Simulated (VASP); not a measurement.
# MgH2: pressure against volume scale, fitted and tested on a withheld row

System: MgH2, 2 Mg and 4 H in the cell, space group P4_2/mnm. From the study “A VASP study of MgH2 (AM05): structure first, properties next”.

Method: AM05; plane waves and PAW (Mg, H); AM05; plane waves and PAW (Mg, H) (VASP 6.6.1). Settings shared by all rows: PAW datasets (Mg, H), PAW release PBE 64, 5×5×7 k-mesh, ENCUT 400 eV, ISMEAR 0, SIGMA 0.05 eV. Semilocal functionals usually underestimate gaps. No search among competing phases was made, and a listed structure need not be the one stable at ambient conditions. All values are for a static lattice at zero temperature.

The table, with one value held back:

```
volume scale  pressure (GPa)
        0.94               ?
        0.96           2.271
        0.98           1.067
           1          -0.029
        1.02          -1.034
        1.04          -1.953
        1.06          -2.791
```

Q: Choose a law, fit it, and give the withheld pressure (volume scale = 0.94).

**Law.** The bulk modulus is B = −dP/d ln V, and it changes with volume, so the pressure is fitted as a parabola in u = ln(V/1). In symbols, P = c0 + c1 u + c2 u², with pressure in GPa.

**Fit.** Least squares on 6 rows gives c0 = -0.028997, c1 = -52.6193 and c2 = 89.962.

```
volume scale          u  computed      fit  computed − fit
        0.96  -0.040822     2.271   2.2689          0.0021
        0.98  -0.020203     1.067   1.0708         -0.0038
           1          0    -0.029  -0.0290          0.0000
        1.02   0.019803    -1.034  -1.0357          0.0017
        1.04   0.039221    -1.953  -1.9544          0.0014
        1.06   0.058269    -2.791  -2.7896         -0.0014
```

At V = 1, where u = 0, the slope gives B = −dP/d ln V = 52.6 GPa. The fit crosses zero pressure at u = -5.5e-4, V = 0.9994.

Shape and fractional positions are held, so this modulus can lie above that of a cell free to relax.

**Prediction.** At volume scale = 0.94, u = -0.061875, so the law predicts 3.5713 GPa. The computed value is 3.589 GPa, 0.0177 above the prediction (0.5 % of it). The row lies beyond the fitted rows, so this is an extrapolation. The miss is 8.6 times the rms residual of the fit, 0.0021.

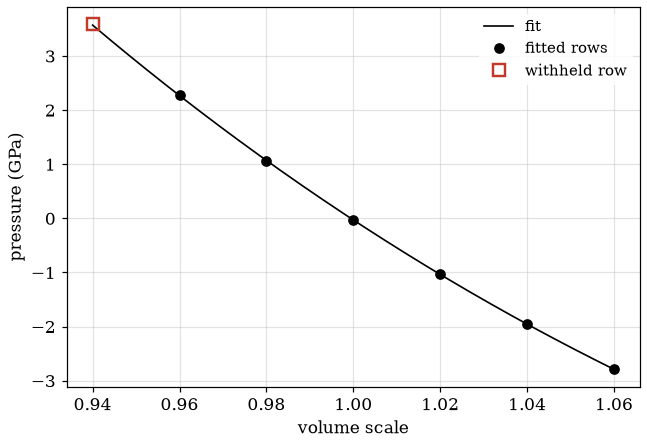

The rows, the fitted law and the withheld row.

Wall times in the study that this comes from, which may hold more runs than are used here (VASP, SCF, AM05, MgH2, 6 atoms, k-mesh 5×5×7, cutoff 400 eV): 6 runs, 3.2 to 3.6 s each, on 4 MPI ranks of Intel Xeon Platinum 8559C (Emerald Rapids), shared host.

[Lines on the potential files, build, host, timing and source positions are cut from VASP's logs without a mark.]

[Logs are printed without paths, hosts, clocks, repeated set-up lines and the standing remarks that a program may print on its own settings, such as how far it seeks lower states.]

[Hosts, paths, dates, database ids (printed as entryN), source tags and the programs' standing remarks are cut or masked in the printed files.]

[A measured line is paired with the nearest computed mode of its activity, which favours agreement.]

[In band tables of VASP the shares of atoms and orbitals are scaled to a sum of 1 inside the atoms' spheres.]
